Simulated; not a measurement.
## Run report: CsO₂, geometry relaxation (part 1 of 3)

System: CsO₂ (I4/mmm, 3 atoms in the cell).
Method: DFT PBEsol, scalar-relativistic, plane waves, PAW, spin-polarised.

The structure derives from an entry of the Crystallography Open Database. It belongs to a series of runs on one base structure; here: relaxed at 40 GPa. Figures and captions count atoms from 1; the log counts them from 0 in places.

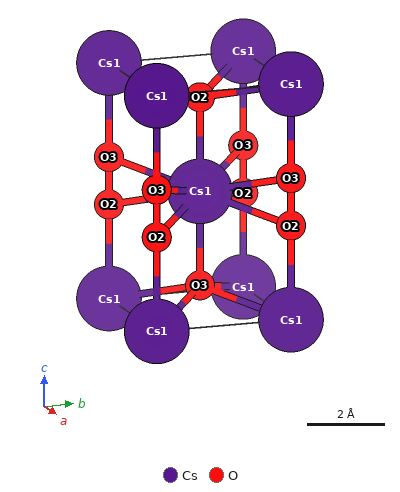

The structure as given in the input (ball-and-stick view of the cell 2 times as large as that of the calculation, set on its symmetry axes, seen slightly off an axis; atoms are numbered from 1 in the order of the input). An atom can appear more than once, as a periodic image. Near neighbours in the periodic cell (some may lie outside the picture): Cs has 10 O at 2.52 to 2.70 Å; O has 5 Cs at 2.52 to 2.70 Å and 1 O at 1.28 Å.

**Summary**

- outcome: converged
- space group (tolerance 0.01 Å): I4/mmm (139)
- electrons treated: 21
- free energy: −6703.1417 eV
- Fermi energy: 9.686 eV
- gap on the k-point mesh: none (metallic)
- net moment of the cell: 1.00 μB
- integrated absolute moment: 1.02 μB
- pressure: 39.99 GPa
- final volume: 40.98 Å³
- largest force (length of the vector) at the end: under 0.001 eV/Å
- final cell: a = 4.037 Å, b = 4.037 Å, c = 4.037 Å, α = 126.66°, β = 126.66°, γ = 78.81°
- hardware: 1 thread of Arm Neoverse V2, 24 GiB of memory available, shared host
- wall time: 3.4 min
- peak memory: 0.65 GiB

**Remarks**

The cell was relaxed to the target pressure of the input; what is minimised is then the enthalpy E + pV.

**Input**
```yaml
crystal:
  lattice:
    - [-1.8550338138, 1.8550338138, 3.1622203385]
    - [1.8550338138, -1.8550338138, 3.1622203385]
    - [1.8550338138, 1.8550338138, -3.1622203385]
  atoms:
    - { symbol: Cs, position: [0.0, 0.0, 0.0] }
    - { symbol: O, position: [0.3991243692, 0.3991243692, 0.0], spin: 0.33 }
    - { symbol: O, position: [0.6008756308, 0.6008756308, 0.0], spin: 0.33 }
basis:
  ecutwfc: 420
kpoints:
  mp_grid: { grid: [16, 16, 16] }
hamiltonian:
  xc: pbesol
scf:
  occupations: { method: gaussian, width: 0.1 }
output:
  forces: true
  stress: true
  eigenvalues: true
  populations: true
magnetization:
  spin_polarized: true
relax:
  adjacent_minimum: "off"
  f_tol: 0.008
  max_steps: 50
  cell: { stress_tol: 0.08, p_target: 40.0 }
```

Command:
```bash
dft run input.yaml --threads 1 --pin off --max-ram 2560MiB --backend cpu --events-out ev --progress --plain --runs-dir out
```

**Log**
```
Engine: dft, aarch64-unknown-linux-gnu
Pseudopotentials: kind: paw
Pseudopotential: Cs, paw, valence charge 9, recommended cutoff 420 eV (normal), Cs.paw
Pseudopotential: O, paw, valence charge 6, recommended cutoff 420 eV (normal), O.paw
Functional definition: PBEsol
  exchange = pbesol_x
  correlation = pbesol_c
Crystal: 3 atoms, lattice volume = 43.527 Å³
Basis set: ecut = 420 eV, 863 PW (Γ), exchange–correlation on 60×60×60 points (8 copies of the dense FFT grid, shifted against one another)
Bands: 15, of which v1, the nominal top of the filled ones, is band 11 counted from 1 (10 counted from 0)
Symmetry: 16 space group operations
Space group: I4/mmm (ITA 139), of the structure as read, at distance tolerance 3.5e-5 Å
Magnetic group: BNS 139.531 (UNI 1191), of the structure as read, at distance tolerance 3.5e-5 Å
k-points: 349 of 4096
Non-local potential: Cs, projectors of the file, l = 0: 3, l = 1: 2, l = 2: 2, l = 3: 2
Non-local potential: O, projectors of the file, l = 0: 2, l = 1: 2, l = 2: 1
PAW form: soft (Blöchl's): semilocal exchange-correlation on the pseudo side does not see the compensation charge
PAW frozen core: Cs, regenerated for the run's functional, and the local potential with it (the file was generated under x = pbe(κ = 0.804, μ = 0.2195149727645171), c = pbe(β = 0.06672455060314922))
PAW frozen core: O, regenerated for the run's functional, and the local potential with it (the file was generated under x = pbe(κ = 0.804, μ = 0.2195149727645171), c = pbe(β = 0.06672455060314922))
PAW one-centre angular grid: Cs, 194 points (default); XC on 64 Gauss nodes
PAW one-centre angular grid: O, 110 points (default); XC on 64 Gauss nodes
Initial density: superposition of atomic densities (chi_scale 0.1, normalization cell, long waves kept (reshape's long-wave potential 0.00 eV rms))
Starting moments: Σ|m| = 0.66 μB on 2 of 3 sites
Initial wavefunctions: pseudopotential atomic-orbital guess
Functional: x = pbesol(κ = 0.804, μ = 0.12345679012345678), c = pbesol(β = 0.046)
SCF iter   1: F=—  HF=-6705.644572 eV  |F-HF|=—  |Δ(HF+E_count)|=         —  Δρ=5.95e-2 (↑5.95e-2 ↓5.45e-2)  dr2=6.12e0  dr2_m=5.58e-2  M=0.728 μB ∫|m|=0.730 μB  β_m=1.00  ethr=3.10e-3  ⟨swp⟩=6.2  Hψ=62279  notcnv=0
preconditioner: auto → Kerker (q_TF=auto, 2.416 Å⁻¹)  [metal: Δε(μ)=0.001 eV  Ē_g=16.056 eV  σ=0.100 eV  W_gap=0.01  n_scr=14 (ndim 8)  ℏωp=25.8 eV  f_vac=0.000  D(μ)=2.52/eV (n_scr^D=22)]
spin=Collinear: Kerker preconditioning applied to the charge; magnetization (m = ρ↑ − ρ↓) channel mixes plain (no charge-response kernel on spin).
SCF iter   2: F=—  HF=-6704.455877 eV  |F-HF|=—  |Δ(HF+E_count)|=    1.19e0  Δρ=3.82e-2 (↑3.29e-2 ↓3.82e-2)  dr2=2.31e0  dr2_m=4.99e-2  M=0.986 μB ∫|m|=0.993 μB  β_m=1.00  ethr=3.10e-3  ⟨swp⟩=3.2  Hψ=25722  notcnv=0  defer=30
SCF iter   3: F=—  HF=-6703.741237 eV  |F-HF|=—  |Δ(HF+E_count)|=   7.15e-1  Δρ=1.68e-2 (↑1.68e-2 ↓1.31e-2)  dr2=2.48e-1  dr2_m=3.67e-3  M=1.000 μB ∫|m|=1.013 μB  β_m=1.00  ethr=3.10e-3  ⟨swp⟩=3.9  Hψ=27433  notcnv=0  defer=30
SCF iter   4: F=—  HF=-6703.661898 eV  |F-HF|=—  |Δ(HF+E_count)|=   7.93e-2  Δρ=6.63e-3 (↑6.63e-3 ↓5.37e-3)  dr2=3.14e-2  dr2_m=2.72e-4  M=1.000 μB ∫|m|=1.015 μB  β_m=1.00  ethr=1.18e-3  ⟨swp⟩=3.2  Hψ=25725  notcnv=0  defer=21
SCF iter   5: F=—  HF=-6703.663750 eV  |F-HF|=—  |Δ(HF+E_count)|=   1.85e-3  Δρ=2.78e-3 (↑2.78e-3 ↓2.71e-3)  dr2=7.53e-3  dr2_m=3.27e-5  M=1.000 μB ∫|m|=1.016 μB  β_m=0.30  ethr=1.50e-4  ⟨swp⟩=2.8  Hψ=20416  notcnv=0  defer=7
Mixer restart at iter 5: flushing history
spin-set hold released at iteration 5 (site moments contracting): the magnetisation degrees of freedom join the quasi-Newton model from the next iteration; the mixer history was flushed
SCF iter   6: F=—  HF=-6703.668610 eV  |F-HF|=—  |Δ(HF+E_count)|=   4.86e-3  Δρ=2.01e-3 (↑2.01e-3 ↓1.97e-3)  dr2=4.39e-3  dr2_m=3.83e-5  M=1.000 μB ∫|m|=1.017 μB  β_m=0.65  ethr=3.59e-5  ⟨swp⟩=1.0  Hψ=10510  notcnv=0  defer=5
SCF iter   7: F=—  HF=-6703.673920 eV  |F-HF|=—  |Δ(HF+E_count)|=   5.31e-3  Δρ=3.98e-4 (↑3.98e-4 ↓3.40e-4)  dr2=2.13e-4  dr2_m=1.35e-5  M=1.000 μB ∫|m|=1.019 μB  β_m=0.81  ethr=2.09e-5  ⟨swp⟩=2.1  Hψ=17099  notcnv=0  defer=5
SCF iter   8: F=—  HF=-6703.673975 eV  |F-HF|=—  |Δ(HF+E_count)|=   5.49e-5  Δρ=1.38e-4 (↑1.38e-4 ↓1.13e-4)  dr2=2.42e-5  dr2_m=1.26e-7  M=1.000 μB ∫|m|=1.019 μB  β_m=0.87  ethr=1.02e-6  ⟨swp⟩=2.5  Hψ=16723  notcnv=0  defer=5
SCF iter   9: F=—  HF=-6703.673979 eV  |F-HF|=—  |Δ(HF+E_count)|=   3.94e-6  Δρ=3.45e-5 (↑3.45e-5 ↓2.94e-5)  dr2=1.84e-6  dr2_m=1.38e-7  M=1.000 μB ∫|m|=1.019 μB  β_m=0.93  ethr=1.15e-7  ⟨swp⟩=2.2  Hψ=16696  notcnv=0  defer=5
SCF iter  10: F=—  HF=-6703.673981 eV  |F-HF|=—  |Δ(HF+E_count)|=   1.60e-6  Δρ=1.10e-5 (↑8.89e-6 ↓1.10e-5)  dr2=2.73e-7  dr2_m=3.56e-9  M=1.000 μB ∫|m|=1.019 μB  β_m=0.97  ethr=8.78e-9  ⟨swp⟩=2.2  Hψ=16426  notcnv=0  defer=5
iter 11 did not close the SCF: its close was put off until two iterations running show no level that it waits for move by more than its bar (scf_convergence_deferred on its scf_iter line)
SCF iter  11: F=-6703.673981 eV  HF=-6703.673981 eV  |F-HF|=2.84e-9  |Δ(HF+E_count)|=   1.67e-7  Δρ=2.63e-6 (↑1.73e-6 ↓2.63e-6)  dr2=6.21e-9  dr2_m=5.20e-10  M=1.000 μB ∫|m|=1.019 μB  β_m=0.98  ethr=4.76e-10  ⟨swp⟩=5.6  Hψ=52524  notcnv=0
iter 12 did not close the SCF: its close was put off until two iterations running show no level that it waits for move by more than its bar (scf_convergence_deferred on its scf_iter line)
SCF iter  12: F=-6703.673981 eV  HF=-6703.673981 eV  |F-HF|=9.09e-13  |Δ(HF+E_count)|=   3.75e-9  Δρ=4.79e-7 (↑4.79e-7 ↓2.19e-7)  dr2=9.04e-11  dr2_m=3.42e-11  M=1.000 μB ∫|m|=1.019 μB  β_m=0.99  ethr=2.96e-11  ⟨swp⟩=1.5  Hψ=29767  notcnv=0
SCF iter  13: F=-6703.673981 eV  HF=-6703.673981 eV  |F-HF|=1.82e-12  |Δ(HF+E_count)|=  2.91e-11  Δρ=3.95e-8 (↑3.65e-8 ↓3.95e-8)  dr2=3.20e-12  dr2_m=4.66e-14  M=1.000 μB ∫|m|=1.019 μB  ethr=1.00e-12  ⟨swp⟩=1.0  Hψ=26528  notcnv=0
SCF 1 converged in 13 iterations: F = -6703.673981 eV  dr2 = 3.20e-12
  greatest PAW one-centre occupation: 0.928 electrons in one spin orbital (limit 2), on the Cs atom at site 0 (counted from 0), in its partial waves of l = 0
relax step   1: F+E_penalty+E_count = -6703.67398078 eV  Δ(F+E_penalty+E_count) = +0.000e0 eV  max|allowed force component| = 1.419e0 eV/Å  Δτ_max = 0.0000 Å  P = +32.142 GPa  Ω = 43.527 Å³  (13 SCF iters, dr2 threshold 1.00e-7 eV, accepted)
Crystal: 3 atoms, lattice volume = 38.149 Å³
Basis set: ecut = 420 eV, 747 PW (Γ), exchange–correlation on 60×60×60 points (8 copies of the dense FFT grid, shifted against one another)
Initial density: handed on by an earlier stage of this run
Starting moments: Σ|m| = 0.66 μB on 2 of 3 sites; this step starts from the density that it was given
Initial wavefunctions: those handed on with the density
iter 1 solved again at ethr=8.99e-5 eV; its pass at ethr=3.10e-3 eV (dr2=1.89e-2 eV) is discarded
SCF iter   1: F=—  HF=-6702.321284 eV  |F-HF|=—  |Δ(HF+E_count)|=         —  Δρ=8.52e-3 (↑8.52e-3 ↓3.52e-3)  dr2=1.87e-2  dr2_m=3.89e-3  M=0.999 μB ∫|m|=1.012 μB  β_m=0.30  ethr=8.99e-5  ⟨swp⟩=2.0  Hψ=70801  notcnv=0
preconditioner: auto → Kerker (q_TF=auto, 2.470 Å⁻¹)  [metal: Δε(μ)=0.009 eV  Ē_g=16.890 eV  σ=0.100 eV  W_gap=0.05  n_scr=10 (ndim 8)  ℏωp=27.6 eV  f_vac=0.000  D(μ)=1.19/eV (n_scr^D=10)]
spin=Collinear: Kerker preconditioning applied to the charge; magnetization (m = ρ↑ − ρ↓) channel mixes plain (no charge-response kernel on spin).
SCF iter   2: F=—  HF=-6702.319434 eV  |F-HF|=—  |Δ(HF+E_count)|=   1.85e-3  Δρ=5.94e-3 (↑5.94e-3 ↓2.41e-3)  dr2=8.66e-3  dr2_m=2.03e-3  M=0.999 μB ∫|m|=1.012 μB  β_m=0.63  ethr=8.93e-5  ⟨swp⟩=1.0  Hψ=10495  notcnv=0
SCF iter   3: F=—  HF=-6702.318741 eV  |F-HF|=—  |Δ(HF+E_count)|=   6.93e-4  Δρ=5.84e-4 (↑5.84e-4 ↓5.17e-4)  dr2=2.60e-4  dr2_m=2.30e-5  M=0.999 μB ∫|m|=1.014 μB  β_m=0.73  ethr=4.12e-5  ⟨swp⟩=2.7  Hψ=18236  notcnv=0
SCF iter   4: F=—  HF=-6702.318752 eV  |F-HF|=—  |Δ(HF+E_count)|=   1.09e-5  Δρ=1.37e-4 (↑1.37e-4 ↓1.36e-4)  dr2=2.57e-5  dr2_m=2.88e-7  M=0.999 μB ∫|m|=1.014 μB  β_m=0.87  ethr=1.24e-6  ⟨swp⟩=2.2  Hψ=17023  notcnv=0
SCF iter   5: F=—  HF=-6702.318756 eV  |F-HF|=—  |Δ(HF+E_count)|=   3.50e-6  Δρ=3.01e-5 (↑2.89e-5 ↓3.01e-5)  dr2=1.46e-6  dr2_m=3.07e-8  M=0.999 μB ∫|m|=1.014 μB  β_m=0.93  ethr=1.22e-7  ⟨swp⟩=2.3  Hψ=17304  notcnv=0
SCF iter   6: F=-6702.318756 eV  HF=-6702.318756 eV  |F-HF|=1.06e-8  |Δ(HF+E_count)|=   3.92e-7  Δρ=6.58e-6 (↑6.58e-6 ↓6.52e-6)  dr2=7.88e-8  dr2_m=3.19e-10  M=0.999 μB ∫|m|=1.014 μB  ethr=1.43e-9  ⟨swp⟩=5.4  Hψ=50223  notcnv=0
SCF 2 converged in 6 iterations: F = -6702.318756 eV  dr2 = 7.88e-8
  greatest PAW one-centre occupation: 0.930 electrons in one spin orbital (limit 2), on the Cs atom at site 0 (counted from 0), in its partial waves of l = 0
relax step   2: F+E_penalty+E_count = -6702.31875630 eV  Δ(F+E_penalty+E_count) = +1.355e0 eV  max|allowed force component| = 5.531e-1 eV/Å  Δτ_max = 0.0272 Å  P = +55.945 GPa  Ω = 38.149 Å³  energy of the carried Pulay correction = +2.190e-2 eV  (6 SCF iters, dr2 threshold 3.00e-7 eV, rejected (line search))
Crystal: 3 atoms, lattice volume = 41.216 Å³
Basis set: ecut = 420 eV, 783 PW (Γ), exchange–correlation on 60×60×60 points (8 copies of the dense FFT grid, shifted against one another)
iter 1 solved again at ethr=3.09e-5 eV; its pass at ethr=3.10e-3 eV (dr2=6.49e-3 eV) is discarded
SCF iter   1: F=—  HF=-6703.206457 eV  |F-HF|=—  |Δ(HF+E_count)|=         —  Δρ=3.95e-3 (↑3.95e-3 ↓2.10e-3)  dr2=6.53e-3  dr2_m=8.55e-4  M=1.000 μB ∫|m|=1.018 μB  β_m=0.30  ethr=3.09e-5  ⟨swp⟩=2.0  Hψ=74539  notcnv=0
preconditioner: auto → Kerker (q_TF=auto, 2.438 Å⁻¹)  [metal: Δε(μ)=0.000 eV  Ē_g=16.560 eV  σ=0.100 eV  W_gap=0.00  n_scr=10 (ndim 8)  ℏωp=26.5 eV  f_vac=0.003  D(μ)=1.35/eV (n_scr^D=10)]
spin=Collinear: Kerker preconditioning applied to the charge; magnetization (m = ρ↑ − ρ↓) channel mixes plain (no charge-response kernel on spin).
SCF iter   2: F=—  HF=-6703.205718 eV  |F-HF|=—  |Δ(HF+E_count)|=   7.40e-4  Δρ=2.78e-3 (↑2.78e-3 ↓1.52e-3)  dr2=3.44e-3  dr2_m=4.48e-4  M=1.000 μB ∫|m|=1.018 μB  β_m=0.65  ethr=3.09e-5  ⟨swp⟩=1.0  Hψ=10470  notcnv=0
SCF iter   3: F=—  HF=-6703.205181 eV  |F-HF|=—  |Δ(HF+E_count)|=   5.37e-4  Δρ=2.69e-4 (↑2.50e-4 ↓2.69e-4)  dr2=5.98e-5  dr2_m=1.12e-6  M=1.000 μB ∫|m|=1.017 μB  β_m=0.82  ethr=1.64e-5  ⟨swp⟩=2.5  Hψ=18390  notcnv=0
SCF iter   4: F=—  HF=-6703.205188 eV  |F-HF|=—  |Δ(HF+E_count)|=   7.56e-6  Δρ=4.20e-5 (↑4.08e-5 ↓4.20e-5)  dr2=1.74e-6  dr2_m=3.69e-8  M=1.000 μB ∫|m|=1.017 μB  β_m=0.91  ethr=2.85e-7  ⟨swp⟩=2.2  Hψ=17569  notcnv=0
SCF iter   5: F=—  HF=-6703.205189 eV  |F-HF|=—  |Δ(HF+E_count)|=   1.10e-6  Δρ=1.08e-5 (↑1.08e-5 ↓1.03e-5)  dr2=1.57e-7  dr2_m=3.06e-9  M=1.000 μB ∫|m|=1.017 μB  β_m=0.94  ethr=8.30e-9  ⟨swp⟩=2.4  Hψ=17496  notcnv=0
SCF iter   6: F=—  HF=-6703.205189 eV  |F-HF|=—  |Δ(HF+E_count)|=   2.62e-8  Δρ=5.29e-6 (↑5.29e-6 ↓4.84e-6)  dr2=3.29e-8  dr2_m=1.00e-10  M=1.000 μB ∫|m|=1.017 μB  β_m=0.92  ethr=7.47e-10  ⟨swp⟩=2.2  Hψ=16465  notcnv=0
SCF iter   7: F=—  HF=-6703.205189 eV  |F-HF|=—  |Δ(HF+E_count)|=  7.41e-10  Δρ=1.09e-6 (↑1.08e-6 ↓1.09e-6)  dr2=2.69e-9  dr2_m=2.27e-11  M=1.000 μB ∫|m|=1.017 μB  β_m=0.96  ethr=1.57e-10  ⟨swp⟩=2.5  Hψ=16878  notcnv=0
SCF iter   8: F=-6703.205189 eV  HF=-6703.205189 eV  |F-HF|=3.91e-11  |Δ(HF+E_count)|=  7.59e-10  Δρ=2.15e-7 (↑2.15e-7 ↓2.00e-7)  dr2=5.86e-11  dr2_m=2.85e-13  M=1.000 μB ∫|m|=1.017 μB  ethr=1.00e-12  ⟨swp⟩=3.0  Hψ=41430  notcnv=0
SCF 3 converged in 8 iterations: F = -6703.205189 eV  dr2 = 5.86e-11
  greatest PAW one-centre occupation: 0.929 electrons in one spin orbital (limit 2), on the Cs atom at site 0 (counted from 0), in its partial waves of l = 0
relax step   3: F+E_penalty+E_count = -6703.20518931 eV  Δ(F+E_penalty+E_count) = +4.688e-1 eV  max|allowed force component| = 2.351e-1 eV/Å  Δτ_max = 0.0187 Å  P = +39.626 GPa  Ω = 41.216 Å³  energy of the carried Pulay correction = +9.070e-3 eV  (8 SCF iters, accepted)
Crystal: 3 atoms, lattice volume = 41.044 Å³
iter 1 solved again at ethr=5.79e-7 eV; its pass at ethr=3.10e-3 eV (dr2=1.21e-4 eV) is discarded
SCF iter   1: F=—  HF=-6703.164062 eV  |F-HF|=—  |Δ(HF+E_count)|=         —  Δρ=7.07e-4 (↑7.07e-4 ↓3.77e-4)  dr2=1.35e-4  dr2_m=2.46e-5  M=1.000 μB ∫|m|=1.017 μB  β_m=0.30  ethr=5.79e-7  ⟨swp⟩=2.1  Hψ=64703  notcnv=0
preconditioner: auto → Kerker (q_TF=auto, 2.440 Å⁻¹)  [metal: Δε(μ)=0.001 eV  Ē_g=16.536 eV  σ=0.100 eV  W_gap=0.01  n_scr=10 (ndim 8)  ℏωp=26.6 eV  f_vac=0.000  D(μ)=1.33/eV (n_scr^D=10)]
spin=Collinear: Kerker preconditioning applied to the charge; magnetization (m = ρ↑ − ρ↓) channel mixes plain (no charge-response kernel on spin).
SCF iter   2: F=—  HF=-6703.164046 eV  |F-HF|=—  |Δ(HF+E_count)|=   1.63e-5  Δρ=4.78e-4 (↑4.78e-4 ↓2.31e-4)  dr2=5.07e-5  dr2_m=1.29e-5  M=1.000 μB ∫|m|=1.017 μB  β_m=0.54  ethr=5.79e-7  ⟨swp⟩=1.2  Hψ=10921  notcnv=0
SCF iter   3: F=—  HF=-6703.164043 eV  |F-HF|=—  |Δ(HF+E_count)|=   3.34e-6  Δρ=9.95e-5 (↑9.95e-5 ↓5.11e-5)  dr2=4.21e-6  dr2_m=7.20e-7  M=1.000 μB ∫|m|=1.017 μB  β_m=0.74  ethr=2.42e-7  ⟨swp⟩=2.3  Hψ=16634  notcnv=0
SCF iter   4: F=-6703.164042 eV  HF=-6703.164042 eV  |F-HF|=2.16e-8  |Δ(HF+E_count)|=   6.00e-7  Δρ=1.29e-5 (↑1.29e-5 ↓1.12e-5)  dr2=2.89e-7  dr2_m=3.01e-9  M=1.000 μB ∫|m|=1.017 μB  ethr=1.43e-9  ⟨swp⟩=2.6  Hψ=39886  notcnv=0
SCF 4 converged in 4 iterations: F = -6703.164042 eV  dr2 = 2.89e-7
relax step   4: F+E_penalty+E_count = -6703.16404212 eV  Δ(F+E_penalty+E_count) = +4.115e-2 eV  max|allowed force component| = 4.567e-2 eV/Å  Δτ_max = 0.0027 Å  P = +40.108 GPa  Ω = 41.044 Å³  energy of the carried Pulay correction = +9.762e-3 eV  (4 SCF iters, dr2 threshold 3.00e-7 eV, accepted)
Crystal: 3 atoms, lattice volume = 41.056 Å³
iter 1 solved again at ethr=2.99e-8 eV; its pass at ethr=3.10e-3 eV (dr2=6.27e-6 eV) is discarded
SCF iter   1: F=—  HF=-6703.167003 eV  |F-HF|=—  |Δ(HF+E_count)|=         —  Δρ=1.40e-4 (↑1.40e-4 ↓8.69e-5)  dr2=5.87e-6  dr2_m=9.53e-7  M=1.000 μB ∫|m|=1.017 μB  β_m=0.30  ethr=2.99e-8  ⟨swp⟩=2.3  Hψ=64633  notcnv=0
preconditioner: auto → Kerker (q_TF=auto, 2.440 Å⁻¹)  [metal: Δε(μ)=0.003 eV  Ē_g=16.527 eV  σ=0.100 eV  W_gap=0.02  n_scr=10 (ndim 8)  ℏωp=26.6 eV  f_vac=0.000  D(μ)=1.33/eV (n_scr^D=10)]
spin=Collinear: Kerker preconditioning applied to the charge; magnetization (m = ρ↑ − ρ↓) channel mixes plain (no charge-response kernel on spin).
SCF iter   2: F=—  HF=-6703.167002 eV  |F-HF|=—  |Δ(HF+E_count)|=   6.65e-7  Δρ=9.57e-5 (↑9.57e-5 ↓5.51e-5)  dr2=2.59e-6  dr2_m=5.07e-7  M=1.000 μB ∫|m|=1.017 μB  β_m=0.56  ethr=2.79e-8  ⟨swp⟩=1.0  Hψ=10478  notcnv=0
SCF iter   3: F=—  HF=-6703.167002 eV  |F-HF|=—  |Δ(HF+E_count)|=   2.75e-7  Δρ=1.93e-5 (↑1.93e-5 ↓1.15e-5)  dr2=2.79e-7  dr2_m=2.29e-8  M=1.000 μB ∫|m|=1.017 μB  β_m=0.76  ethr=1.23e-8  ⟨swp⟩=2.2  Hψ=16366  notcnv=0
SCF iter   4: F=-6703.167002 eV  HF=-6703.167002 eV  |F-HF|=1.79e-9  |Δ(HF+E_count)|=   3.96e-8  Δρ=3.64e-6 (↑3.64e-6 ↓2.96e-6)  dr2=1.65e-8  dr2_m=4.28e-10  M=1.000 μB ∫|m|=1.017 μB  ethr=6.21e-10  ⟨swp⟩=4.0  Hψ=30493  notcnv=0
SCF 5 converged in 4 iterations: F = -6703.167002 eV  dr2 = 1.65e-8
relax step   5: F+E_penalty+E_count = -6703.16700172 eV  Δ(F+E_penalty+E_count) = -2.960e-3 eV  max|allowed force component| = 3.326e-4 eV/Å  Δτ_max = 0.0006 Å  P = +39.994 GPa  Ω = 41.056 Å³  energy of the carried Pulay correction = +9.714e-3 eV  (4 SCF iters, dr2 threshold 1.30e-7 eV, accepted)
Initial wavefunctions: pseudopotential atomic-orbital guess (no wavefunctions were taken with the density)
iter 1 solved again at ethr=1.22e-7 eV; its pass at ethr=3.10e-3 eV (dr2=2.55e-5 eV) is discarded
```
